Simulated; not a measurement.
**Geometry relaxation of GeH₆O**

GeH₆O, computed with RKS PBE-D4/def2-SVP.

Figures and captions count atoms from 1; the log counts them from 0 in places.

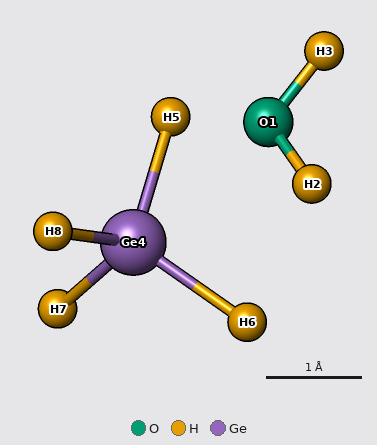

*The input geometry (ball-and-stick view, seen at a tilt; atoms are numbered from 1 in the order of the input). Sticks mark near contacts.*

Bond lengths as drawn: Ge–H 1.48 to 1.50 Å and H–O 0.96 Å.

## The input
```yaml
crystal:
  periodic: [false, false, false]
  atoms:
    - {symbol: O, position_ang: [0.182600, -0.409000, -1.588400]}
    - {symbol: H, position_ang: [-0.589400, -0.099800, -2.067200]}
    - {symbol: H, position_ang: [0.958700, -0.203600, -2.111900]}
    - {symbol: Ge, position_ang: [-0.104700, 0.127900, 1.122800]}
    - {symbol: H, position_ang: [1.348300, 0.185500, 0.842700]}
    - {symbol: H, position_ang: [-0.821900, 1.212200, 0.402600]}
    - {symbol: H, position_ang: [-0.293100, 0.382800, 2.585400]}
    - {symbol: H, position_ang: [-0.680600, -1.196000, 0.813900]}
basis:
  gaussian: {orbitals: def2-SVP}
hamiltonian: {xc: pbe, dispersion: d4}
relax: {f_tol: 0.03, max_steps: 250}
```

Machine: 4 threads of Intel Xeon @ 3.00GHz, 15 GiB of memory available, shared host.

Command:
```bash
dft run in.yaml --threads 4 --pin off --events-out ev --progress --plain --max-ram 9574MiB
```

## What the program printed
```
Functional definition: PBE
  name "PBE"
  cite "Perdew, Burke & Ernzerhof, Phys. Rev. Lett. 77, 3865 (1996) doi:10.1103/PhysRevLett.77.3865"
  parent pbe
  parameter kappa = 0.804
  parameter beta = 0.06672455060314922
  exchange = pbe_x(kappa = kappa, mu = beta*pi^2/3)
  correlation = pbe_c(beta = beta)
842 factors; their error is unknown
mean field evaluation 1: about -58637.2502 eV, gradient 5.5e1 eV
mean field evaluation 2: about -58626.3268 eV, gradient 9.4e1 eV
mean field evaluation 4: about -58642.2972 eV, gradient 2.8e0 eV
mean field evaluation 8: about -58642.3040 eV, gradient 2.1e-2 eV
mean field -58642.26361285 eV, -2155.0634386182 hartree, gradient 7.6e-5 eV, S^2 0.000000; 0 other end points of the search recorded, 0 dependent functions left out
the calculation of the forces begins
reference -58642.26364703 eV, -2155.0634398744 hartree; 23, 23 occupied and 53, 53 virtual orbitals, 842 factors
relax step   1: F+E_penalty+E_count = -58642.34957457 eV  Δ(F+E_penalty+E_count) = +0.000e0 eV  max|allowed force component| = 1.211e0 eV/Å  Δτ_max = 0.0000 Å  (22 SCF iters, accepted)
these checks for a lower state are left out or cut short: starts, cluster_reference, orbital_swaps, neighbouring_geometries, increment
842 factors; their error is unknown
mean field evaluation 16: about -58642.1077 eV, gradient 1.2e1 eV
mean field -58642.46107077 eV, -2155.0706950630 hartree, gradient 8.0e-5 eV, S^2 0.000000; 0 other end points of the search recorded, 0 dependent functions left out
the calculation of the forces begins
reference -58642.46110537 eV, -2155.0706963345 hartree; 23, 23 occupied and 53, 53 virtual orbitals, 842 factors
relax step   2: F+E_penalty+E_count = -58642.54404827 eV  Δ(F+E_penalty+E_count) = -1.945e-1 eV  max|allowed force component| = 7.550e-1 eV/Å  Δτ_max = 0.1950 Å  (27 SCF iters, accepted)
these checks for a lower state are left out or cut short: starts, cluster_reference, orbital_swaps, neighbouring_geometries, increment
842 factors; their error is unknown
mean field -58642.41821294 eV, -2155.0691200669 hartree, gradient 7.8e-5 eV, S^2 0.000000; 0 other end points of the search recorded, 0 dependent functions left out
the calculation of the forces begins
reference -58642.41824753 eV, -2155.0691213381 hartree; 23, 23 occupied and 53, 53 virtual orbitals, 842 factors
relax step   3: F+E_penalty+E_count = -58642.49898328 eV  Δ(F+E_penalty+E_count) = +4.506e-2 eV  max|allowed force component| = 2.316e0 eV/Å  Δτ_max = 0.1952 Å  (26 SCF iters, rejected (line search))
these checks for a lower state are left out or cut short: starts, cluster_reference, orbital_swaps, neighbouring_geometries, increment
842 factors; their error is unknown
mean field evaluation 32: about -58642.4942 eV, gradient 2.2e-4 eV
mean field -58642.49418127 eV, -2155.0719118516 hartree, gradient 2.6e-5 eV, S^2 0.000000; 0 other end points of the search recorded, 0 dependent functions left out
the calculation of the forces begins
reference -58642.49421536 eV, -2155.0719131042 hartree; 23, 23 occupied and 53, 53 virtual orbitals, 842 factors
relax step   4: F+E_penalty+E_count = -58642.57530622 eV  Δ(F+E_penalty+E_count) = -3.126e-2 eV  max|allowed force component| = 1.928e-1 eV/Å  Δτ_max = 0.0976 Å  (26 SCF iters, accepted)
these checks for a lower state are left out or cut short: starts, cluster_reference, orbital_swaps, neighbouring_geometries, increment
842 factors; their error is unknown
mean field -58642.50714614 eV, -2155.0723883016 hartree, gradient 2.6e-6 eV, S^2 0.000000; 0 other end points of the search recorded, 0 dependent functions left out
the calculation of the forces begins
reference -58642.50717988 eV, -2155.0723895416 hartree; 23, 23 occupied and 53, 53 virtual orbitals, 842 factors
relax step   5: F+E_penalty+E_count = -58642.58891024 eV  Δ(F+E_penalty+E_count) = -1.360e-2 eV  max|allowed force component| = 8.617e-2 eV/Å  Δτ_max = 0.1000 Å  (25 SCF iters, accepted)
these checks for a lower state are left out or cut short: starts, cluster_reference, orbital_swaps, neighbouring_geometries, increment
842 factors; their error is unknown
mean field -58642.51280473 eV, -2155.0725962509 hartree, gradient 7.8e-5 eV, S^2 0.000000; 0 other end points of the search recorded, 0 dependent functions left out
the calculation of the forces begins
reference -58642.51283799 eV, -2155.0725974734 hartree; 23, 23 occupied and 53, 53 virtual orbitals, 842 factors
relax step   6: F+E_penalty+E_count = -58642.59343229 eV  Δ(F+E_penalty+E_count) = -4.522e-3 eV  max|allowed force component| = 2.182e-1 eV/Å  Δτ_max = 0.1306 Å  (29 SCF iters, accepted)
these checks for a lower state are left out or cut short: starts, cluster_reference, orbital_swaps, neighbouring_geometries, increment
842 factors; their error is unknown
mean field -58642.51293010 eV, -2155.0726008584 hartree, gradient 7.5e-5 eV, S^2 0.000000; 0 other end points of the search recorded, 0 dependent functions left out
the calculation of the forces begins
reference -58642.51296328 eV, -2155.0726020777 hartree; 23, 23 occupied and 53, 53 virtual orbitals, 842 factors
relax step   7: F+E_penalty+E_count = -58642.59404203 eV  Δ(F+E_penalty+E_count) = -6.097e-4 eV  max|allowed force component| = 2.599e-1 eV/Å  Δτ_max = 0.0248 Å  (23 SCF iters, accepted)
these checks for a lower state are left out or cut short: starts, cluster_reference, orbital_swaps, neighbouring_geometries, increment
842 factors; their error is unknown
mean field -58642.34286450 eV, -2155.0663510628 hartree, gradient 6.5e-5 eV, S^2 0.000000; 0 other end points of the search recorded, 0 dependent functions left out
the calculation of the forces begins
reference -58642.34289772 eV, -2155.0663522834 hartree; 23, 23 occupied and 53, 53 virtual orbitals, 842 factors
relax step   8: F+E_penalty+E_count = -58642.42383640 eV  Δ(F+E_penalty+E_count) = +1.702e-1 eV  max|allowed force component| = 2.932e0 eV/Å  Δτ_max = 0.1994 Å  (28 SCF iters, rejected (line search))
these checks for a lower state are left out or cut short: starts, cluster_reference, orbital_swaps, neighbouring_geometries, increment
842 factors; their error is unknown
mean field -58642.51402951 eV, -2155.0726412610 hartree, gradient 7.6e-5 eV, S^2 0.000000; 0 other end points of the search recorded, 0 dependent functions left out
the calculation of the forces begins
reference -58642.51406271 eV, -2155.0726424810 hartree; 23, 23 occupied and 53, 53 virtual orbitals, 842 factors
relax step   9: F+E_penalty+E_count = -58642.59584301 eV  Δ(F+E_penalty+E_count) = -1.801e-3 eV  max|allowed force component| = 3.257e-2 eV/Å  Δτ_max = 0.0359 Å  (23 SCF iters, accepted)
these checks for a lower state are left out or cut short: starts, cluster_reference, orbital_swaps, neighbouring_geometries, increment
842 factors; their error is unknown
mean field evaluation 64: about -58642.5543 eV, gradient 5.2e-1 eV
mean field -58642.51392721 eV, -2155.0726375015 hartree, gradient 6.8e-5 eV, S^2 0.000000; 0 other end points of the search recorded, 0 dependent functions left out
the calculation of the forces begins
reference -58642.51396040 eV, -2155.0726387209 hartree; 23, 23 occupied and 53, 53 virtual orbitals, 842 factors
relax step  10: F+E_penalty+E_count = -58642.59598504 eV  Δ(F+E_penalty+E_count) = -1.420e-4 eV  max|allowed force component| = 2.065e-3 eV/Å  Δτ_max = 0.0152 Å  (24 SCF iters, accepted)
```

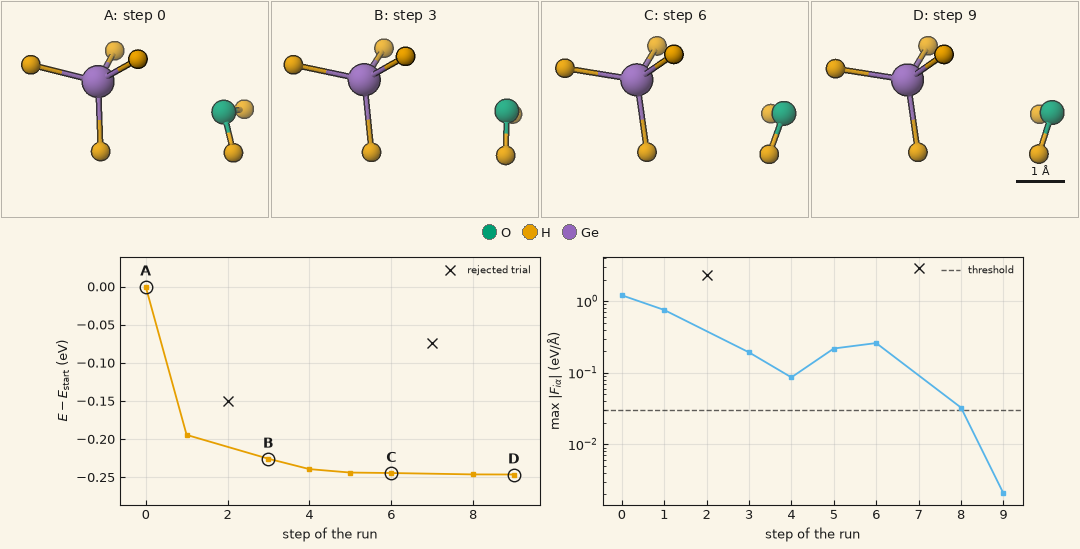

*Frames of the relaxation (ball-and-stick view, seen at a tilt) above the curves, on which the letters mark them (the first geometry is step 0 here and step 1 in the log).*

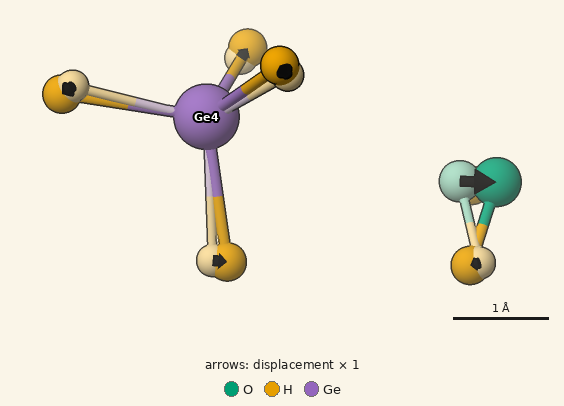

*Start (faint) and end (solid) with the displacements as black arrows, at true length (ball-and-stick view, seen at a tilt). The two geometries are laid on each other by the best rigid fit.*

After 9 geometry steps the energy has fallen by 0.246 eV. The largest force component goes from 1.2 to 0.0021 eV/Å. The line search rejected the trial steps at points 2, 7 (counted from 0) and went back. O1 moves most after the best rigid fit: 0.39 Å. By element the largest moves are O 0.39 Å, H 0.33 Å, Ge 0.04 Å. Distances before and after: Ge4–H5 1.481 → 1.547 Å, Ge4–H8 1.476 → 1.542 Å, Ge4–H6 1.486 → 1.551 Å, Ge4–H7 1.497 → 1.554 Å. Among the angles that change: H2–O1–H3 108.1° → 102.1°. (Atoms are counted from 1 in the order of the input.)

```
842 factors; their error is unknown
mean field -58642.51392721 eV, -2155.0726375015 hartree, gradient 6.8e-5 eV, S^2 0.000000; 1 other end points of the search recorded, 0 dependent functions left out
the calculation of the forces begins
reference -58642.51396040 eV, -2155.0726387209 hartree; 23, 23 occupied and 53, 53 virtual orbitals, 842 factors
Total energy: -58642.59601822 eV, -2155.0756542903 hartree
Atom 0 at     0.194679    -0.601355    -1.926239 Å, force    -0.000419     0.000026     0.000580 eV/Å
Atom 1 at    -0.588284    -0.024301    -2.000629 Å, force    -0.001158    -0.002065     0.000479 eV/Å
Atom 2 at     0.923652     0.046356    -1.900862 Å, force     0.001319     0.001990     0.000803 eV/Å
Atom 3 at    -0.104819     0.100621     1.151687 Å, force    -0.001301    -0.000153     0.000083 eV/Å
Atom 4 at     1.407458     0.077005     0.826687 Å, force     0.001050    -0.000879    -0.001545 eV/Å
Atom 5 at    -0.816331     1.150981     0.259368 Å, force     0.001103     0.000096     0.000337 eV/Å
Atom 6 at    -0.279650     0.543856     2.630744 Å, force    -0.000587     0.000475     0.000136 eV/Å
Atom 7 at    -0.736804    -1.293164     0.959144 Å, force    -0.000006     0.000510    -0.000874 eV/Å
Dipole moment:    -0.003492     0.324132    -0.133521 e Å
```

## Trajectory as extended XYZ (Å, eV, eV/Å), 10 frames, from step=1 to step=10
```
8
Properties=species:S:1:pos:R:3:forces:R:3 step=1 energy=-58642.34958
O     0.1826   -0.4090   -1.5884   -0.0434  -0.7000   0.8677
H    -0.5894   -0.0998   -2.0672   -0.3462   0.3281  -0.5453
H     0.9587   -0.2036   -2.1119    0.4120   0.3142  -0.5806
Ge   -0.1047    0.1279    1.1228   -0.0201   0.1357   0.0974
H     1.3483    0.1855    0.8427    1.2106   0.0331  -0.2065
H    -0.8219    1.2122    0.4026   -0.5712   0.8500  -0.5469
H    -0.2931    0.3828    2.5854   -0.1421   0.1940   1.1517
H    -0.6806   -1.1960    0.8139   -0.4996  -1.1551  -0.2375
8
Properties=species:S:1:pos:R:3:forces:R:3 step=2 energy=-58642.54405
O     0.1774   -0.5565   -1.7159    0.2052   0.5703  -0.6931
H    -0.5798   -0.0617   -2.1174    0.5517  -0.2778   0.2469
H     0.9712   -0.1419   -2.1492   -0.7550  -0.2991   0.3883
Ge   -0.1087    0.1405    1.1662   -0.0241  -0.0101   0.1077
H     1.3915    0.1909    0.8742    0.2793   0.0128  -0.0685
H    -0.8486    1.2547    0.4172   -0.1209   0.1956  -0.1571
H    -0.3006    0.4028    2.6757   -0.0241   0.0645   0.2353
H    -0.7026   -1.2289    0.8490   -0.1122  -0.2563  -0.0596
8
Properties=species:S:1:pos:R:3:forces:R:3 step=3 energy=-58642.49898 accepted=F
O     0.1680   -0.6803   -1.8665    0.5243   2.3157  -0.8493
H    -0.5698   -0.0289   -2.0955    0.8676  -1.0143   0.3747
H     0.9669   -0.0758   -2.0883   -1.3938  -1.2743   0.4964
Ge   -0.1096    0.1431    1.1856   -0.0311  -0.0433   0.1148
H     1.4042    0.1927    0.8801    0.0205  -0.0054  -0.0361
H    -0.8485    1.2631    0.4122   -0.0002   0.0049  -0.0561
H    -0.2999    0.4258    2.7058    0.0098   0.0196  -0.0374
H    -0.7114   -1.2397    0.8665    0.0028  -0.0029  -0.0070
8
Properties=species:S:1:pos:R:3:forces:R:3 step=4 energy=-58642.57531
O     0.1811   -0.5835   -1.8096    0.0669   0.0946  -0.1568
H    -0.5648   -0.0506   -2.1455   -0.0137  -0.0354   0.0622
H     0.9515   -0.0780   -2.1373   -0.0565  -0.0697   0.1016
Ge   -0.1152    0.1234    1.2166    0.0354   0.1007  -0.1928
H     1.3920    0.1660    0.8754    0.0400  -0.0417   0.0633
H    -0.8235    1.2187    0.3772   -0.0498   0.0063   0.0568
H    -0.3013    0.4620    2.7219   -0.0086  -0.0138   0.0079
H    -0.7199   -1.2580    0.9013   -0.0137  -0.0411   0.0578
8
Properties=species:S:1:pos:R:3:forces:R:3 step=5 energy=-58642.58891
O     0.1801   -0.6052   -1.8471    0.0209   0.0783  -0.0862
H    -0.5696   -0.0208   -2.0712    0.0211  -0.0382   0.0359
H     0.9491   -0.0363   -2.0465   -0.0457  -0.0446   0.0536
Ge   -0.1114    0.1173    1.1793    0.0120   0.0077  -0.0520
H     1.4005    0.1352    0.8525    0.0074  -0.0115   0.0185
H    -0.8327    1.1970    0.3314   -0.0139  -0.0019   0.0166
H    -0.2930    0.4884    2.6788   -0.0022   0.0045  -0.0038
H    -0.7230   -1.2757    0.9226    0.0004   0.0058   0.0174
8
Properties=species:S:1:pos:R:3:forces:R:3 step=6 energy=-58642.59343
O     0.1879   -0.6090   -1.9774   -0.0622  -0.2182   0.0345
H    -0.5787   -0.0121   -2.0322   -0.0519   0.0874  -0.0021
H     0.9364    0.0089   -1.9330    0.1110   0.1432   0.0082
Ge   -0.1078    0.1094    1.1773   -0.0062  -0.0150  -0.0290
H     1.4029    0.0982    0.8441    0.0039  -0.0004  -0.0008
H    -0.8275    1.1582    0.2904    0.0014   0.0020  -0.0017
H    -0.2851    0.5335    2.6607    0.0055   0.0100  -0.0044
H    -0.7282   -1.2871    0.9700   -0.0016  -0.0091  -0.0047
8
Properties=species:S:1:pos:R:3:forces:R:3 step=7 energy=-58642.59404
O     0.1896   -0.6069   -1.9676   -0.0431  -0.2599   0.0277
H    -0.5849   -0.0211   -2.0099   -0.1086   0.1100  -0.0076
H     0.9268    0.0227   -1.9162    0.1509   0.1613   0.0083
Ge   -0.1047    0.1068    1.1659   -0.0134   0.0007  -0.0001
H     1.4079    0.0922    0.8438    0.0082  -0.0020  -0.0084
H    -0.8176    1.1586    0.2763    0.0045  -0.0027  -0.0032
H    -0.2883    0.5353    2.6481    0.0048   0.0057  -0.0101
H    -0.7287   -1.2877    0.9593   -0.0032  -0.0131  -0.0066
8
Properties=species:S:1:pos:R:3:forces:R:3 step=8 energy=-58642.42384 accepted=F
O     0.2017   -0.6080   -2.1039    0.7343   2.9317   1.4882
H    -0.6035   -0.0256   -1.9333    0.7627  -0.9380  -0.3771
H     0.8964    0.0872   -1.7299   -1.4941  -1.9575  -1.0774
Ge   -0.0998    0.0930    1.1445   -0.0236   0.0140   0.0721
H     1.4112    0.0492    0.8183    0.0199  -0.0059  -0.0237
H    -0.7964    1.1195    0.2120    0.0028  -0.0199  -0.0208
H    -0.2754    0.5876    2.6070    0.0051  -0.0193  -0.0473
H    -0.7343   -1.3028    0.9852   -0.0071  -0.0050  -0.0140
8
Properties=species:S:1:pos:R:3:forces:R:3 step=9 energy=-58642.59584
O     0.1957   -0.6032   -1.9324   -0.0047  -0.0326   0.0065
H    -0.5820   -0.0204   -2.0113   -0.0130   0.0140  -0.0003
H     0.9304    0.0372   -1.9062    0.0143   0.0206   0.0030
Ge   -0.1078    0.1020    1.1566    0.0043   0.0057  -0.0039
H     1.4024    0.0815    0.8205   -0.0029  -0.0006   0.0039
H    -0.8261    1.1535    0.2708    0.0018  -0.0038   0.0000
H    -0.2741    0.5417    2.6382    0.0009  -0.0029  -0.0084
H    -0.7386   -1.2922    0.9637   -0.0007  -0.0004  -0.0008
8
Properties=species:S:1:pos:R:3:forces:R:3 step=10 energy=-58642.59598
O     0.1947   -0.6014   -1.9262   -0.0004   0.0000   0.0006
H    -0.5883   -0.0243   -2.0006   -0.0012  -0.0021   0.0005
H     0.9237    0.0464   -1.9009    0.0013   0.0020   0.0008
Ge   -0.1048    0.1006    1.1517   -0.0013  -0.0002   0.0001
H     1.4075    0.0770    0.8267    0.0010  -0.0009  -0.0015
H    -0.8163    1.1510    0.2594    0.0011   0.0001   0.0003
H    -0.2797    0.5439    2.6307   -0.0006   0.0005   0.0001
H    -0.7368   -1.2932    0.9591    0.0000   0.0005  -0.0009
```

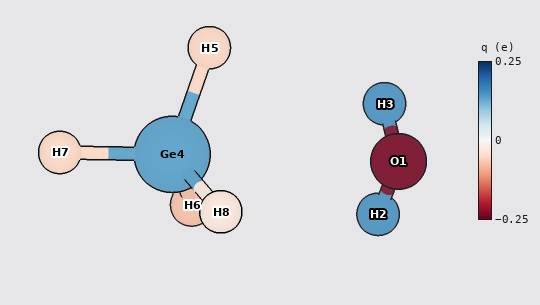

*Mulliken charges, as the colour of each atom (ball-and-stick view, seen at a tilt; atoms are numbered from 1 in the order of the input; Mulliken charges depend strongly on the basis).*

By element: O −0.24, H −0.08 to +0.16 and Ge +0.13 e.

## Key numbers

- outcome: converged
- total energy: −58642.5960 eV
- mean-field energy: −58642.5140 eV
- dispersion energy: −0.0821 eV
- SCF solution under orbital rotations: stable
- largest force (length of the vector) at the end: 0.003 eV/Å
- dipole moment: 1.68 D
- wall time: 5.5 s (CPU time 17 s)
- peak memory: 0.16 GiB
